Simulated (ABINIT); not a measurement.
# Effective mass calculation of TiO2 (part 1 of 3)

System: TiO2 (I4₁/amd, 6 atoms in the cell).
Method: Kohn-Sham DFT of a periodic cell, PBE, PseudoDojo NC SR PBE v0.4.1 standard, no spin polarisation (ABINIT 10.8.3).

The structure derives from an entry of the Crystallography Open Database.

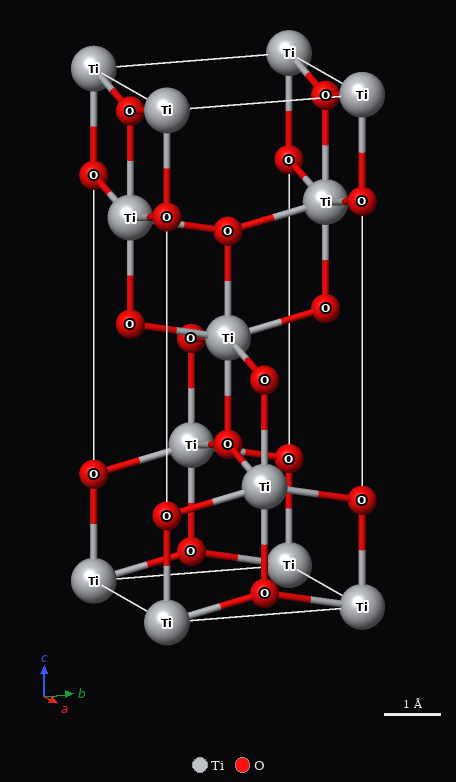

**Figure 1.** The structure as given in the input (ball-and-stick view of the cell 2 times as large as that of the calculation, set on its symmetry axes, seen slightly off an axis). Near neighbours in the crystal (not all of them lie inside the picture): Ti has 6 O at 1.93 to 1.98 Å; O has 3 Ti at 1.93 to 1.98 Å.

**Input**
```
ndtset 3

pp_dirpath "./"
pseudos "Ti.upf, O.upf"

acell 10.3145102084 10.3145102084 10.3145102084
rprim
    -0.3466525049     0.3466525049     0.8715871051
     0.3466525049    -0.3466525049     0.8715871051
     0.3466525049     0.3466525049    -0.8715871051
ntypat 2
znucl 22 8
natom 6
typat 1 1 2 2 2 2
xred
            3/4            1/4            1/2
            0.0            0.0            0.0
   0.7919000000   0.7919000000            0.0
   0.5419000000   0.0419000000            1/2
   0.9581000000   0.4581000000            1/2
   0.2081000000   0.2081000000            0.0

ecut 35.0

ixc 11

occopt 1

nstep 80
diemac 6.0

iomode 3
prteig 0
prtebands 0

kptopt1 1
ngkpt1 7 7 7
nshiftk1 1
shiftk1 0.0 0.0 0.0
nband1 24
tolvrs1 1.0e-14
prtden1 1
prtwf1 0

kptopt2 0
nkpt2 2
kpt2
  -3/8 3/8 0.0
  0.0 0.0 0.0
istwfk2 2*1
nband2 30
getden2 1
kptopt3 0
nkpt3 2
kpt3
  -3/8 3/8 0.0
  0.0 0.0 0.0
istwfk3 2*1
nband3 30
getden3 1

iscf2 -2
nbdbuf2 2
tolwfr2 1.0e-20
nstep2 200

iscf3 -3
getwfk3 2
rfelfd3 2
rfdir3 1 1 1
nqpt3 1
qpt3 0.0 0.0 0.0
tolwfr3 1.0e-20
nbdbuf3 2
nstep3 200
efmas3 1
efmas_bands3 24 24 25 25
efmas_calc_dirs3 1
efmas_n_dirs3 5
efmas_dirs3
  1 0 0
  0 1 0
  0 0 1
  1 1 0
  1 1 1
efmas_ntheta3 100
prtwf3 0
prtden3 0
prtpot3 0
```

Run as:
```bash
abinit run.abi > log 2>&1
```

**What the program printed**
```
.Version 10.8.3 of ABINIT
 DATASET    1 : space group I4_1/a m d (#141); Bravais tI (body-center tetrag.)
================================================================================
 Values of the parameters that define the memory need for DATASET  1.
     intxc =       0    ionmov =       0      iscf =       7    lmnmax =       6
     lnmax =       6     mgfft =      60  mpssoang =       3    mqgrid =    3001
     natom =       6  nloc_mem =       1    nspden =       1   nspinor =       1
    nsppol =       1      nsym =      16    n1xccc =    2501    ntypat =       2
    occopt =       1   xclevel =       2
       mpw =        4573          nfft =      216000          nkpt =          40
================================================================================
================================================================================

 DATASET    2 : space group I4_1/a m d (#141); Bravais tI (body-center tetrag.)
================================================================================
 Values of the parameters that define the memory need for DATASET  2.
     intxc =       0    ionmov =       0      iscf =      -2    lmnmax =       6
     lnmax =       6     mgfft =      60  mpssoang =       3    mqgrid =    3001
     natom =       6  nloc_mem =       1    nspden =       1   nspinor =       1
    nsppol =       1      nsym =      16    n1xccc =    2501    ntypat =       2
    occopt =       1   xclevel =       2
       mpw =        4575          nfft =      216000          nkpt =           2
================================================================================
================================================================================

 DATASET    3 : space group I4_1/a m d (#141); Bravais tI (body-center tetrag.)
================================================================================
 Values of the parameters that define the memory need for DATASET  3 (RF).
     intxc =       0      iscf =      -3    lmnmax =      18     lnmax =       6
     mgfft =      60  mpssoang =       3    mqgrid =    3001     natom =       6
  nloc_mem =       1    nspden =       1   nspinor =       1    nsppol =       1
      nsym =      16    n1xccc =    2501    ntypat =       2    occopt =       1
   xclevel =       2
      nfft =      216000          nkpt =           2
================================================================================
================================================================================

--------------------------------------------------------------------------------
------------- Echo of variables that govern the present computation ------------
--------------------------------------------------------------------------------
 -outvars: echo values of preprocessed input variables --------
            acell      1.0314510208E+01  1.0314510208E+01  1.0314510208E+01 Bohr
              amu      4.78800000E+01  1.59994000E+01
           diemac      6.00000000E+00
             ecut      3.50000000E+01 Hartree
           getden1          0
           getden2          1
           getden3          1
           getwfk1          0
           getwfk2          0
           getwfk3          2
             iscf1          7
             iscf2         -2
             iscf3         -3
              ixc          11
           jdtset        1    2    3
           kptopt1          1
           kptopt2          0
           kptopt3          0
         kptrlatt        7    0    0      0    7    0      0    0    7
          kptrlen1     5.00577112E+01
          kptrlen2     3.00000000E+01
          kptrlen3     3.00000000E+01
            natom           6
            nband1         24
            nband2         30
            nband3         30
           nbdbuf1          0
           nbdbuf2          2
           nbdbuf3          2
           ndtset           3
            ngfft          60      60      60
             nkpt1         40
             nkpt2          2
             nkpt3          2
             nqpt1          0
             nqpt2          0
             nqpt3          1
            nstep1         80
            nstep2        200
            nstep3        200
             nsym          16
           ntypat           2
        optdriver1          0
        optdriver2          0
        optdriver3          1
           prtden1          1
           prtden2          1
           prtden3          0
        prtebands           0
           prteig           0
            prtwf1          0
            prtwf2          1
            prtwf3          0
           rfelfd1          0
           rfelfd2          0
           rfelfd3          2
            rprim     -3.4665250490E-01  3.4665250490E-01  8.7158710510E-01
                       3.4665250490E-01 -3.4665250490E-01  8.7158710510E-01
                       3.4665250490E-01  3.4665250490E-01 -8.7158710510E-01
           shiftk1     0.00000000E+00  0.00000000E+00  0.00000000E+00
           shiftk2     5.00000000E-01  5.00000000E-01  5.00000000E-01
           shiftk3     5.00000000E-01  5.00000000E-01  5.00000000E-01
          spgroup         141
           tolvrs1     1.00000000E-14
           tolvrs2     0.00000000E+00
           tolvrs3     0.00000000E+00
           tolwfr1     0.00000000E+00
           tolwfr2     1.00000000E-20
           tolwfr3     1.00000000E-20
            typat      1  1  2  2  2  2
           useylm1          0
           useylm2          0
           useylm3          1
           xangst      0.0000000000E+00  1.8920999988E+00  2.3786499985E+00
                       0.0000000000E+00  0.0000000000E+00  0.0000000000E+00
                      -6.4852971553E-17  2.9298151114E-17  7.5346117352E+00
                      -2.2253359383E-16  1.8920999988E+00  3.9866173975E-01
                       2.4747018477E-16  1.8920999988E+00  4.3586382572E+00
                      -3.8782648016E-18 -5.4650337630E-18  1.9799882587E+00
            xcart      0.0000000000E+00  3.5755508006E+00  4.4949970465E+00
                       0.0000000000E+00  0.0000000000E+00  0.0000000000E+00
                      -1.2255435469E-16  5.5365481601E-17  1.4238352645E+01
                      -4.2052754615E-16  3.5755508006E+00  7.5336150500E-01
                       4.6765087355E-16  3.5755508006E+00  8.2366325881E+00
                      -7.3288583188E-18 -1.0327417081E-17  3.7416355415E+00
             xred      7.5000000000E-01  2.5000000000E-01  5.0000000000E-01
                       0.0000000000E+00  0.0000000000E+00  0.0000000000E+00
                       7.9190000000E-01  7.9190000000E-01 -9.3955976062E-18
                       5.4190000000E-01  4.1900000000E-02  5.0000000000E-01
                       9.5810000000E-01  4.5810000000E-01  5.0000000000E-01
                       2.0810000000E-01  2.0810000000E-01 -2.4690287433E-18
            znucl       22.00000    8.00000

================================================================================

 chkinp: Checking input parameters for consistency, jdtset=   1.

 chkinp: Checking input parameters for consistency, jdtset=   2.

 chkinp: Checking input parameters for consistency, jdtset=   3.

================================================================================
== DATASET  1 ==================================================================

--- !DatasetInfo
iteration_state: {dtset: 1, }
dimensions: {natom: 6, nkpt: 40, mband: 24, nsppol: 1, nspinor: 1, nspden: 1, mpw: 4573, }
cutoff_energies: {ecut:  35.0, pawecutdg:  -1.0, }
electrons: {nelect:   4.80000000E+01, charge:   0.00000000E+00, occopt:   1.00000000E+00, tsmear:   1.00000000E-02, }
meta: {optdriver: 0, ionmov: 0, optcell: 0, iscf: 7, paral_kgb: 0, }
...

 Exchange-correlation functional for the present dataset will be:
  GGA: Perdew-Burke-Ernzerhof functional - ixc=11
  J.P.Perdew, K.Burke, M.Ernzerhof, PRL 77, 3865 (1996)

 Real(R)+Recip(G) space primitive vectors, cartesian coordinates (Bohr,Bohr^-1):
 R(1)= -3.5755508  3.5755508  8.9899941  G(1)=  0.0000000  0.1398386  0.0556174
 R(2)=  3.5755508 -3.5755508  8.9899941  G(2)=  0.1398386  0.0000000  0.0556174
 R(3)=  3.5755508  3.5755508 -8.9899941  G(3)=  0.1398386  0.1398386  0.0000000
 Unit cell volume ucvol=  4.5973260E+02 bohr^3
 Angles (23,13,12)=  1.39434593E+02  1.39434593E+02  5.87128032E+01 degrees

 getcut: wavevector=  0.0000  0.0000  0.0000  ngfft=  60  60  60
         ecut(hartree)=     35.000   => boxcut(ratio)=   2.18455

--- Pseudopotential description ------------------------------------------------
- pspini: atom type   1  psp file is ./Ti.upf
  22.00000  12.00000  171031                  znucl, zion, pspdat
12 -101130 2 -1 1586                          pspcod,pspxc,lmax,lloc,mmax
     nproj     2     2     2

- pspini: atom type   2  psp file is ./O.upf
   8.00000   6.00000  171031                  znucl, zion, pspdat
12 -101130 2 -1 936                           pspcod,pspxc,lmax,lloc,mmax
     nproj     2     2     1

   2.59894620E+03                                ecore*ucvol(ha*bohr**3)
--------------------------------------------------------------------------------

================================================================================

--- !BeginCycle
iteration_state: {dtset: 1, }
solver: {iscf: 7, nstep: 80, nline: 4, wfoptalg: 0, }
tolerances: {tolvrs: 1.00E-14, }
...

     iter   Etot(hartree)      deltaE(h)  residm     vres2
 ETOT  1  -184.31366556708    -1.843E+02 2.158E-01 4.506E+03
 ETOT  2  -177.49733096729     6.816E+00 8.049E-02 5.293E+04
 ETOT  3  -185.09591157268    -7.599E+00 1.167E-01 7.130E+02
 ETOT  4  -185.13651088539    -4.060E-02 1.245E-01 6.479E+02
 ETOT  5  -185.18593560728    -4.942E-02 3.234E-02 2.581E+02
 ETOT  6  -185.21024305714    -2.431E-02 1.059E-02 3.631E+01
 ETOT  7  -185.21455244145    -4.309E-03 3.575E-03 3.464E-01
 ETOT  8  -185.21470662958    -1.542E-04 9.386E-04 1.171E-01
 ETOT  9  -185.21472754608    -2.092E-05 3.313E-04 2.476E-02
 ETOT 10  -185.21473287367    -5.328E-06 8.151E-05 2.891E-03
 ETOT 11  -185.21473404733    -1.174E-06 2.886E-05 7.276E-05
 ETOT 12  -185.21473430146    -2.541E-07 6.846E-06 3.406E-05
 ETOT 13  -185.21473437769    -7.623E-08 2.564E-06 5.536E-07
 ETOT 14  -185.21473439865    -2.096E-08 5.796E-07 6.284E-07
 ETOT 15  -185.21473440488    -6.230E-09 2.332E-07 1.270E-08
 ETOT 16  -185.21473440669    -1.812E-09 4.972E-08 1.016E-08
 ETOT 17  -185.21473440723    -5.389E-10 2.159E-08 2.949E-09
 ETOT 18  -185.21473440739    -1.605E-10 4.330E-09 1.442E-08
 ETOT 19  -185.21473440743    -4.579E-11 2.022E-09 2.068E-10
 ETOT 20  -185.21473440745    -1.288E-11 3.830E-10 2.475E-11
 ETOT 21  -185.21473440745    -2.046E-12 1.908E-10 4.186E-11
 ETOT 22  -185.21473440745    -3.240E-12 3.435E-11 2.415E-11
 ETOT 23  -185.21473440745     1.563E-12 1.797E-11 3.597E-12
 ETOT 24  -185.21473440746    -6.679E-12 2.613E-12 1.687E-12
 ETOT 25  -185.21473440745     1.393E-12 1.279E-12 7.667E-14
 ETOT 26  -185.21473440746    -3.865E-12 2.544E-13 4.574E-14
 ETOT 27  -185.21473440745     4.746E-12 1.454E-13 3.418E-14
 ETOT 28  -185.21473440745     2.416E-12 2.461E-14 6.145E-14
 ETOT 29  -185.21473440745     2.046E-12 1.415E-14 9.284E-15

 At SCF step   29       vres2   =  9.28E-15 < tolvrs=  1.00E-14 =>converged.

 Cartesian components of stress tensor (hartree/bohr^3)
  sigma(1 1)= -7.55829377E-05  sigma(3 2)=  0.00000000E+00
  sigma(2 2)= -7.55829377E-05  sigma(3 1)=  0.00000000E+00
  sigma(3 3)= -1.19139041E-04  sigma(2 1)=  0.00000000E+00

--- !ResultsGS
iteration_state: {dtset: 1, }
comment   : Summary of ground state results
lattice_vectors:
- [ -3.5755508,   3.5755508,   8.9899941, ]
- [  3.5755508,  -3.5755508,   8.9899941, ]
- [  3.5755508,   3.5755508,  -8.9899941, ]
lattice_lengths: [  10.31451,   10.31451,   10.31451, ]
lattice_angles: [139.435, 139.435,  58.713, ] # degrees, (23, 13, 12)
lattice_volume:   4.5973260E+02
convergence: {deltae:  2.046E-12, res2:  9.284E-15, residm:  1.415E-14, diffor: null, }
etotal    :  -1.85214734E+02
entropy   :   0.00000000E+00
fermie    :   1.52124365E-01
cartesian_stress_tensor: # hartree/bohr^3
- [ -7.55829377E-05,   0.00000000E+00,   0.00000000E+00, ]
- [  0.00000000E+00,  -7.55829377E-05,   0.00000000E+00, ]
- [  0.00000000E+00,   0.00000000E+00,  -1.19139041E-04, ]
pressure_GPa:   2.6509E+00
xred      :
- [  7.5000E-01,   2.5000E-01,   5.0000E-01, Ti]
- [  0.0000E+00,   0.0000E+00,   0.0000E+00, Ti]
- [  7.9190E-01,   7.9190E-01,  -9.3956E-18,  O]
- [  5.4190E-01,   4.1900E-02,   5.0000E-01,  O]
- [  9.5810E-01,   4.5810E-01,   5.0000E-01,  O]
- [  2.0810E-01,   2.0810E-01,  -2.4690E-18,  O]
cartesian_forces: # hartree/bohr
- [ -4.71129305E-29,   8.93353094E-29,  -7.22801449E-20, ]
- [  1.74009880E-28,  -1.40281595E-29,  -7.22801448E-20, ]
- [  1.15850620E-19,   1.15850620E-19,  -1.62041474E-03, ]
- [  1.15850620E-19,   1.15850620E-19,  -1.62041474E-03, ]
- [ -1.15850620E-19,  -1.15850620E-19,   1.62041474E-03, ]
- [ -1.15850620E-19,  -1.15850620E-19,   1.62041474E-03, ]
force_length_stats: {min:   7.22801448E-20, max:   1.62041474E-03, mean:   1.08027649E-03, }
...

 Integrated electronic density in atomic spheres:
```
